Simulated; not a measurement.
# Re: a two-dimensional strain map, part 2 of 2

The task, for Re: map the energy over biaxial and axial strain.

DFT r2SCAN, scalar-relativistic, plane waves, PAW.

### 18 p = 0.000, q = 0.025

Contents of input.yaml:

```yaml
crystal:
  lattice:
    - [0.0, 1.975, 2.024375]
    - [1.975, 0.0, 2.024375]
    - [1.975, 1.975, 0.0]
  atoms:
    - { symbol: Re, position: [0.0, 0.0, 0.0] }
basis:
  ecutwfc: 500
kpoints:
  mp_grid: { grid: [20, 20, 20] }
hamiltonian:
  xc: r2scan
scf:
  occupations: { method: gaussian, width: 0.15 }
output:
  forces: true
  stress: true
  eigenvalues: true
```

Command:

```sh
$ dft run input.yaml --threads 1 --pin off --max-ram 2560MiB --backend cpu --events-out ev --progress --plain --runs-dir out
```

The log of the run (excerpt; [...] marks lines left out):

```text
[...]
SCF converged after 6 iterations
Free energy (F): -10880.672448 eV
[...]
E sigma→0 (E₀):  -10880.667877 eV
Entropy (-TS):   -0.009143 eV (-9.143 meV/atom)
Fermi energy:    22.202484 eV
[...]
--- Forces (eV/Å), atoms counted from 1 ---
  atom   1  Re     0.00000000     0.00000000     0.00000000
[...]
--- Stress (GPa, compression-positive) ---
      -20.554359       0.000000       0.000000
        0.000000     -20.554359       0.000000
        0.000000       0.000000     -26.924428
  P = ⅓ Tr σ = -22.6777 GPa (-226.777 kbar)
--- Band table (eV; the first three rows and the last of 641) ---
  k-point 0: bands = ["-59.8978", "-20.6129", "-20.5980", "-20.5980", "12.0049", "20.1134", "20.4771", "20.4771", "23.1908", "23.6720", "35.7162", "40.7831"]
[...]
```

Wall time 16 s (1 thread of Arm Neoverse V1, shared host); peak memory 0.47 GiB.

### 19 Point p = 0.025, q = -0.050

input.yaml: that of step 18 with these lines changed.

```diff
@@ -2,5 +2,5 @@
   lattice:
-    - [0.0, 1.975, 2.024375]
-    - [1.975, 0.0, 2.024375]
-    - [1.975, 1.975, 0.0]
+    - [0.0, 2.024375, 1.87625]
+    - [2.024375, 0.0, 1.87625]
+    - [2.024375, 2.024375, 0.0]
   atoms:
```

Command:

```sh
$ dft run input.yaml --threads 1 --pin off --max-ram 2560MiB --backend cpu --events-out ev --progress --plain --runs-dir out
```

The log of the run (excerpt; [...] marks lines left out):

```text
Warning: RAYON_NUM_THREADS=1 ignored (pool sized by the plan → 1); use --threads N
[...]
[... 3 set-up lines as earlier in the session ...]
[...]
Crystal: 1 atoms, lattice volume = 15.378 Å³
Basis set: ecut = 500 eV, 371 PW (Γ), exchange–correlation on 96×96×96 points (64 copies of the dense FFT grid, shifted against one another)
[...]
--- Forces (eV/Å), atoms counted from 1 ---
  atom   1  Re     0.00000000     0.00000000    -0.00000000
[...]
--- Stress (GPa, compression-positive) ---
      -19.396114       0.000000       0.000000
        0.000000     -19.396114       0.000000
        0.000000       0.000000      -3.426616
  P = ⅓ Tr σ = -14.0729 GPa (-140.729 kbar)
--- Band table (eV; the first three rows and the last of 641) ---
  k-point 0: bands = ["-59.1716", "-19.8467", "-19.8467", "-19.8304", "12.5339", "20.6772", "20.6772", "21.7655", "23.4393", "24.8244", "36.5194", "41.2967"]
[...]
```

It took 16 s on 1 thread of Arm Neoverse V1, shared host; peak memory 0.46 GiB.

### 20 p = 0.025, q = 0.000

input.yaml: that of step 19 with these lines changed.

```diff
@@ -2,4 +2,4 @@
   lattice:
-    - [0.0, 2.024375, 1.87625]
-    - [2.024375, 0.0, 1.87625]
+    - [0.0, 2.024375, 1.975]
+    - [2.024375, 0.0, 1.975]
     - [2.024375, 2.024375, 0.0]
```

Command:

```sh
$ dft run input.yaml --threads 1 --pin off --max-ram 2560MiB --backend cpu --events-out ev --progress --plain --runs-dir out
```

The log of the run (excerpt; [...] marks lines left out):

```text
Warning: RAYON_NUM_THREADS=1 ignored (pool sized by the plan → 1); use --threads N
[...]
[... 3 set-up lines as earlier in the session ...]
[...]
Crystal: 1 atoms, lattice volume = 16.187 Å³
Basis set: ecut = 500 eV, 411 PW (Γ), exchange–correlation on 96×96×96 points (64 copies of the dense FFT grid, shifted against one another)
[...]
--- Forces (eV/Å), atoms counted from 1 ---
  atom   1  Re     0.00000000     0.00000000    -0.00000000
[...]
--- Stress (GPa, compression-positive) ---
      -31.056035       0.000000      -0.000000
        0.000000     -31.056035      -0.000000
       -0.000000      -0.000000     -25.521587
  P = ⅓ Tr σ = -29.2112 GPa (-292.112 kbar)
--- Band table (eV; the first three rows and the last of 641) ---
  k-point 0: bands = ["-60.5582", "-21.2954", "-21.2954", "-21.2860", "11.5308", "19.6580", "19.6580", "20.0031", "22.5178", "22.9615", "35.0720", "40.2838"]
[...]
```

Wall time 16 s (1 thread of Arm Neoverse V1, shared host); peak memory 0.47 GiB.

### 21 At p = 0.025, q = 0.050

input.yaml: that of step 20 with these lines changed.

```diff
@@ -2,4 +2,4 @@
   lattice:
-    - [0.0, 2.024375, 1.975]
-    - [2.024375, 0.0, 1.975]
+    - [0.0, 2.024375, 2.07375]
+    - [2.024375, 0.0, 2.07375]
     - [2.024375, 2.024375, 0.0]
```

Command:

```sh
$ dft run input.yaml --threads 1 --pin off --max-ram 2560MiB --backend cpu --events-out ev --progress --plain --runs-dir out
```

The log of the run (excerpt; [...] marks lines left out):

```text
[...]
SCF converged after 6 iterations
Free energy (F): -10880.432625 eV
[...]
E sigma→0 (E₀):  -10880.427703 eV
Entropy (-TS):   -0.009845 eV (-9.845 meV/atom)
Fermi energy:    20.323975 eV
[...]
--- Forces (eV/Å), atoms counted from 1 ---
  atom   1  Re     0.00000000     0.00000000     0.00000000
[...]
--- Stress (GPa, compression-positive) ---
      -38.141360       0.000000       0.000000
        0.000000     -38.141360       0.000000
        0.000000       0.000000     -43.337010
  P = ⅓ Tr σ = -39.8732 GPa (-398.732 kbar)
--- Band table (eV; the first three rows and the last of 641) ---
  k-point 0: bands = ["-61.8223", "-22.6159", "-22.6025", "-22.6025", "10.6355", "18.4370", "18.7642", "18.7642", "21.2075", "21.6298", "33.8307", "38.5815"]
[...]
```

Wall time 16 s (1 thread of Arm Neoverse V1, shared host); peak memory 0.47 GiB.

### 22 At p = 0.050, q = -0.025

input.yaml: that of step 21 with these lines changed.

```diff
@@ -2,5 +2,5 @@
   lattice:
-    - [0.0, 2.024375, 2.07375]
-    - [2.024375, 0.0, 2.07375]
-    - [2.024375, 2.024375, 0.0]
+    - [0.0, 2.07375, 1.925625]
+    - [2.07375, 0.0, 1.925625]
+    - [2.07375, 2.07375, 0.0]
   atoms:
```

Command:

```sh
$ dft run input.yaml --threads 1 --pin off --max-ram 2560MiB --backend cpu --events-out ev --progress --plain --runs-dir out
```

The log of the run (excerpt; [...] marks lines left out):

```text
Warning: RAYON_NUM_THREADS=1 ignored (pool sized by the plan → 1); use --threads N
[...]
[... 3 set-up lines as earlier in the session ...]
[...]
Crystal: 1 atoms, lattice volume = 16.562 Å³
Basis set: ecut = 500 eV, 411 PW (Γ), exchange–correlation on 96×96×96 points (64 copies of the dense FFT grid, shifted against one another)
[...]
--- Forces (eV/Å), atoms counted from 1 ---
  atom   1  Re     0.00000000     0.00000000     0.00000000
[...]
--- Stress (GPa, compression-positive) ---
      -38.502911       0.000000       0.000000
        0.000000     -38.502911       0.000000
        0.000000       0.000000     -25.293965
  P = ⅓ Tr σ = -34.0999 GPa (-340.999 kbar)
--- Band table (eV; the first three rows and the last of 641) ---
  k-point 0: bands = ["-61.1529", "-21.9162", "-21.9162", "-21.9016", "11.1063", "18.9546", "18.9546", "19.9362", "21.4533", "22.6748", "34.5706", "39.0709"]
[...]
```

Run time: 20 s. Hardware: 1 thread of Arm Neoverse V1, shared host; peak memory 0.47 GiB.

### 23 p = 0.050, q = 0.025

input.yaml: that of step 22 with these lines changed.

```diff
@@ -2,4 +2,4 @@
   lattice:
-    - [0.0, 2.07375, 1.925625]
-    - [2.07375, 0.0, 1.925625]
+    - [0.0, 2.07375, 2.024375]
+    - [2.07375, 0.0, 2.024375]
     - [2.07375, 2.07375, 0.0]
```

Command:

```sh
$ dft run input.yaml --threads 1 --pin off --max-ram 2560MiB --backend cpu --events-out ev --progress --plain --runs-dir out
```

The log of the run (excerpt; [...] marks lines left out):

```text
[...]
SCF converged after 6 iterations
Free energy (F): -10880.324009 eV
[...]
E sigma→0 (E₀):  -10880.318889 eV
Entropy (-TS):   -0.010239 eV (-10.239 meV/atom)
Fermi energy:    19.732452 eV
[...]
--- Forces (eV/Å), atoms counted from 1 ---
  atom   1  Re     0.00000000     0.00000000     0.00000000
[...]
--- Stress (GPa, compression-positive) ---
      -45.625914       0.000000       0.000000
        0.000000     -45.625914       0.000000
        0.000000      -0.000000     -41.157351
  P = ⅓ Tr σ = -44.1364 GPa (-441.364 kbar)
--- Band table (eV; the first three rows and the last of 641) ---
  k-point 0: bands = ["-62.4283", "-23.2378", "-23.2378", "-23.2293", "10.2124", "18.0155", "18.0155", "18.3263", "20.5909", "20.9812", "33.2339", "38.1048"]
[...]
```

It took 17 s on 1 thread of Arm Neoverse V1, shared host; peak memory 0.47 GiB.

### 24 p = -0.025, q = -0.025

input.yaml: that of step 23 with these lines changed.

```diff
@@ -2,5 +2,5 @@
   lattice:
-    - [0.0, 2.07375, 2.024375]
-    - [2.07375, 0.0, 2.024375]
-    - [2.07375, 2.07375, 0.0]
+    - [0.0, 1.925625, 1.925625]
+    - [1.925625, 0.0, 1.925625]
+    - [1.925625, 1.925625, 0.0]
   atoms:
```

Command:

```sh
$ dft run input.yaml --threads 1 --pin off --max-ram 2560MiB --backend cpu --events-out ev --progress --plain --runs-dir out
```

The log of the run (excerpt; [...] marks lines left out):

```text
[...]
SCF converged after 6 iterations
Free energy (F): -10880.737812 eV
[...]
E sigma→0 (E₀):  -10880.733557 eV
Entropy (-TS):   -0.008508 eV (-8.508 meV/atom)
Fermi energy:    24.982991 eV
[...]
--- Forces (eV/Å), atoms counted from 1 ---
  atom   1  Re    -0.00000000    -0.00000000     0.00000000
[...]
--- Stress (GPa, compression-positive) ---
       13.340109       0.000000       0.000000
        0.000000      13.340109      -0.000000
       -0.000000      -0.000000      13.340109
  P = ⅓ Tr σ = 13.3401 GPa (133.401 kbar)
--- Band table (eV; the first three rows and the last of 256) ---
  k-point 0: bands = ["-57.0672", "-17.6247", "-17.6247", "-17.6247", "14.0947", "22.8495", "22.8495", "22.8495", "26.4148", "26.4148", "38.4517", "44.6211"]
[...]
```

Wall time 6.7 s (1 thread of Arm Neoverse V1, shared host); peak memory 0.35 GiB.

### 25 Point p = -0.025, q = 0.025

input.yaml: that of step 24 with these lines changed.

```diff
@@ -2,4 +2,4 @@
   lattice:
-    - [0.0, 1.925625, 1.925625]
-    - [1.925625, 0.0, 1.925625]
+    - [0.0, 1.925625, 2.024375]
+    - [1.925625, 0.0, 2.024375]
     - [1.925625, 1.925625, 0.0]
@@ -19 +19,5 @@
   eigenvalues: true
+  write_density: true
+  write_potential: true
+  elf: true
+  volumetric_format: npy
```

Command:

```sh
$ dft run input.yaml --threads 1 --pin off --max-ram 2560MiB --backend cpu --events-out ev --progress --plain --runs-dir out
```

The log of the run (excerpt; [...] marks lines left out):

```text
[...]
SCF converged after 6 iterations
Free energy (F): -10880.727759 eV
[...]
E sigma→0 (E₀):  -10880.723320 eV
Entropy (-TS):   -0.008879 eV (-8.879 meV/atom)
Fermi energy:    23.580304 eV
[...]
--- Forces (eV/Å), atoms counted from 1 ---
  atom   1  Re    -0.00000000     0.00000000     0.00000000
[...]
--- Stress (GPa, compression-positive) ---
       -1.175490       0.000000      -0.000000
        0.000000      -1.175490      -0.000000
       -0.000000      -0.000000     -16.504784
  P = ⅓ Tr σ = -6.2853 GPa (-62.853 kbar)
--- Band table (eV; the first three rows and the last of 641) ---
  k-point 0: bands = ["-58.5007", "-19.1634", "-19.1243", "-19.1243", "13.0249", "21.0790", "21.8659", "21.8659", "24.3434", "25.4132", "37.1076", "41.8128"]
[...]
```

It took 20 s on 1 thread of Arm Neoverse V1, shared host; peak memory 0.44 GiB.

The maps below are laid out on this run's own conventional cell (a, b, c = 2.723, 2.723, 4.049 Å).

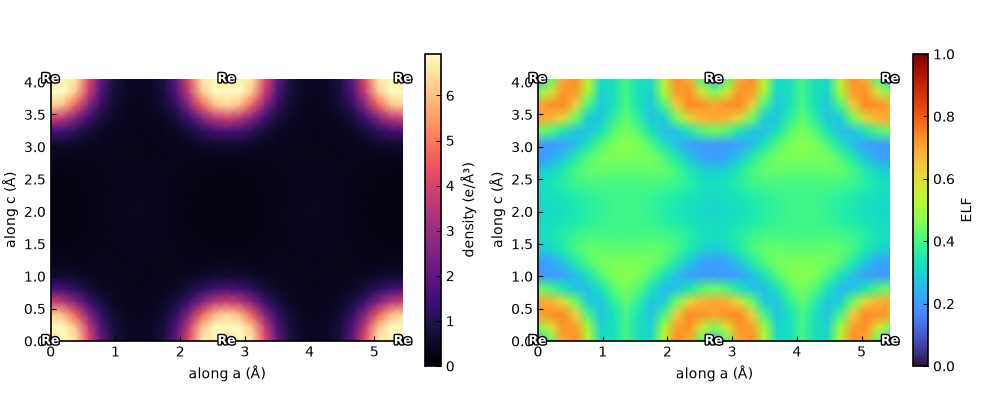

Density (left) and ELF (right) in a lattice plane of the grid's cell (edges 2.72 and 4.05 Å, at 0.000 of the third edge), which holds Re. Only atoms in the plane are labelled. Both are smooth fields of the valence electrons: close to the nuclei they are not physical.

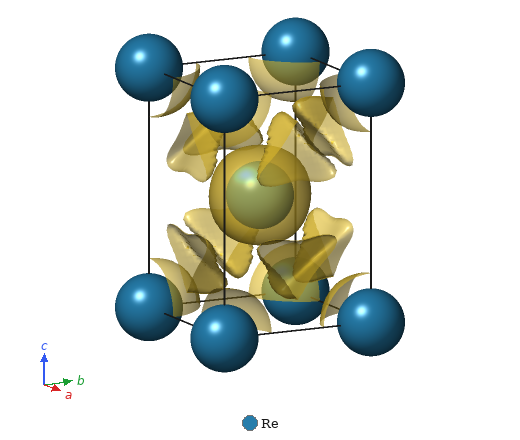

Surface of ELF = 0.41, drawn in one cell.

Outside the cores ELF peaks at 0.47 between the atoms, 1.7 Å from Re.

### 26 At p = 0.025, q = -0.025

Contents of input.yaml:

```yaml
crystal:
  lattice:
    - [0.0, 2.024375, 1.925625]
    - [2.024375, 0.0, 1.925625]
    - [2.024375, 2.024375, 0.0]
  atoms:
    - { symbol: Re, position: [0.0, 0.0, 0.0] }
basis:
  ecutwfc: 500
kpoints:
  mp_grid: { grid: [20, 20, 20] }
hamiltonian:
  xc: r2scan
scf:
  occupations: { method: gaussian, width: 0.15 }
output:
  forces: true
  stress: true
  eigenvalues: true
```

Command:

```sh
$ dft run input.yaml --threads 1 --pin off --max-ram 2560MiB --backend cpu --events-out ev --progress --plain --runs-dir out
```

The log of the run (excerpt; [...] marks lines left out):

```text
[...]
SCF converged after 6 iterations
Free energy (F): -10880.659758 eV
[...]
E sigma→0 (E₀):  -10880.654975 eV
Entropy (-TS):   -0.009566 eV (-9.566 meV/atom)
Fermi energy:    22.223839 eV
[...]
--- Forces (eV/Å), atoms counted from 1 ---
  atom   1  Re    -0.00000000    -0.00000000     0.00000000
[...]
--- Stress (GPa, compression-positive) ---
      -25.958421       0.000000      -0.000000
        0.000000     -25.958421      -0.000000
       -0.000000      -0.000000     -14.877144
  P = ⅓ Tr σ = -22.2647 GPa (-222.647 kbar)
--- Band table (eV; the first three rows and the last of 641) ---
  k-point 0: bands = ["-59.8816", "-20.5904", "-20.5904", "-20.5754", "12.0177", "20.1497", "20.1497", "20.8575", "22.9742", "23.8810", "35.7671", "40.7844"]
[...]
```

Wall time 16 s (1 thread of Arm Neoverse V1, shared host); peak memory 0.47 GiB.

### 27 At p = 0.025, q = 0.025

input.yaml: that of step 26 with these lines changed.

```diff
@@ -2,4 +2,4 @@
   lattice:
-    - [0.0, 2.024375, 1.925625]
-    - [2.024375, 0.0, 1.925625]
+    - [0.0, 2.024375, 2.024375]
+    - [2.024375, 0.0, 2.024375]
     - [2.024375, 2.024375, 0.0]
@@ -19 +19,5 @@
   eigenvalues: true
+  write_density: true
+  write_potential: true
+  elf: true
+  volumetric_format: npy
```

Command:

```sh
$ dft run input.yaml --threads 1 --pin off --max-ram 2560MiB --backend cpu --events-out ev --progress --plain --runs-dir out
```

The log of the run (excerpt; [...] marks lines left out):

```text
[...]
SCF converged after 6 iterations
Free energy (F): -10880.531790 eV
[...]
E sigma→0 (E₀):  -10880.526951 eV
Entropy (-TS):   -0.009677 eV (-9.677 meV/atom)
Fermi energy:    20.923823 eV
[...]
--- Forces (eV/Å), atoms counted from 1 ---
  atom   1  Re    -0.00000000     0.00000000    -0.00000000
[...]
--- Stress (GPa, compression-positive) ---
      -35.031761       0.000000       0.000000
        0.000000     -35.031761      -0.000000
       -0.000000       0.000000     -35.031761
  P = ⅓ Tr σ = -35.0318 GPa (-350.318 kbar)
--- Band table (eV; the first three rows and the last of 256) ---
  k-point 0: bands = ["-61.2047", "-21.9656", "-21.9656", "-21.9656", "11.0707", "19.1974", "19.1974", "19.1974", "22.0694", "22.0694", "34.4282", "39.7923"]
[...]
```

It took 9.6 s on 1 thread of Arm Neoverse V1, shared host; peak memory 0.39 GiB.

The maps below are laid out on this run's own conventional cell (a, b, c = 4.049, 4.049, 4.049 Å).

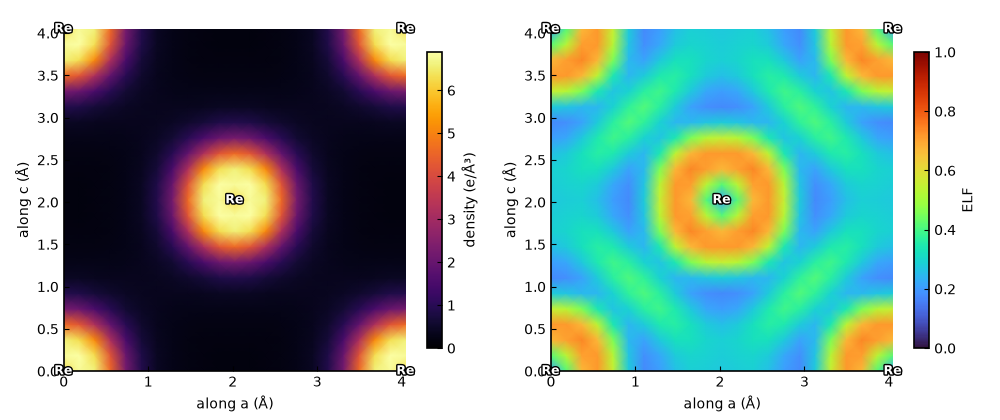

Density (left) and ELF (right) in a lattice plane of the grid's cell (edges 4.05 and 4.05 Å, at 0.000 of the third edge), which holds Re. Only atoms in the plane are labelled. Both are smooth fields of the valence electrons: close to the nuclei they are not physical.

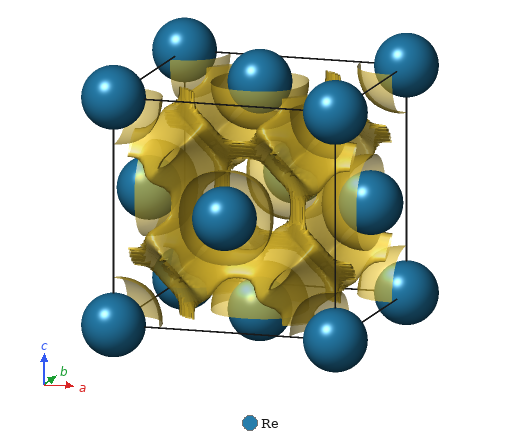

Surface of ELF = 0.40, drawn in one cell.

Maxima of ELF outside the ion cores: 0.46 between the atoms, 1.7 Å from Re.

### 28 Results of the scan

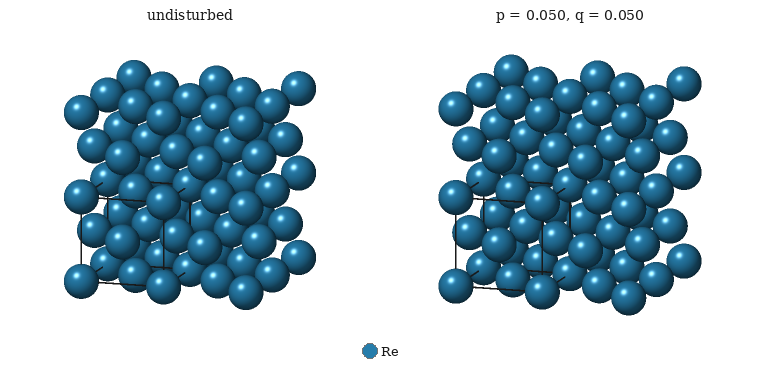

The undisturbed cell and the costliest point of the scan, at one scale, with neighbouring cells.

Energy above the undisturbed cell in meV/atom; points alike by symmetry are filled in, and a dash was not computed:

```csv
p \ q,-0.050,-0.025,0.000,0.025,0.050
-0.050,202.3,108.9,59.2,47.7,68.9
-0.025,36.6,-14.2,-26.1,-4.1,48.0
0.000,-9.2,-21.4,0.0,51.2,128.6
0.025,40.6,63.9,115.1,191.9,291.0
0.050,166.7,222.3,300.4,399.6,517.8
```

Pressure in GPa:

| p \ q | -0.050 | -0.025 | 0.000 | 0.025 | 0.050 |
| --- | --- | --- | --- | --- | --- |
| -0.050 | 54.1 | 39.2 | 26.4 | 15.2 | 5.6 |
| -0.025 | 25.7 | 13.3 | 2.8 | -6.3 | -14.0 |
| 0.000 | 3.3 | -6.8 | -15.4 | -22.7 | -28.9 |
| 0.025 | -14.1 | -22.3 | -29.2 | -35.0 | -39.9 |
| 0.050 | -27.6 | -34.1 | -39.6 | -44.1 | -47.9 |

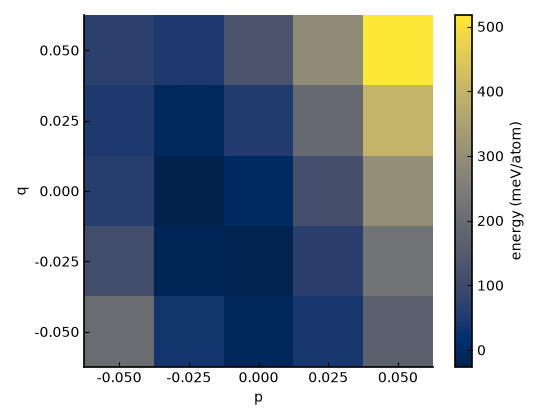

The energy map; blank cells were not computed.

### 29 Summary of results

This closing draws on all 2 parts.

| quantity | value |
| --- | --- |
| highest point | 517.8 meV/atom at (p, q) = (0.050, 0.050) |
| lowest point away from the origin | -26.1 meV/atom at (-0.025, 0.000) |

Of the points run, the lowest is (-0.025, 0.000), 26.1 meV/atom below the undisturbed cell, which was taken as given and not relaxed at this level. At |p| = |q| = 0.050, points where p and q have the same sign cost 360.1 meV/atom on average, those of opposite sign 117.8: stretching in the plane is cheaper with a contraction along z. The runs treat Re without spin-orbit coupling.
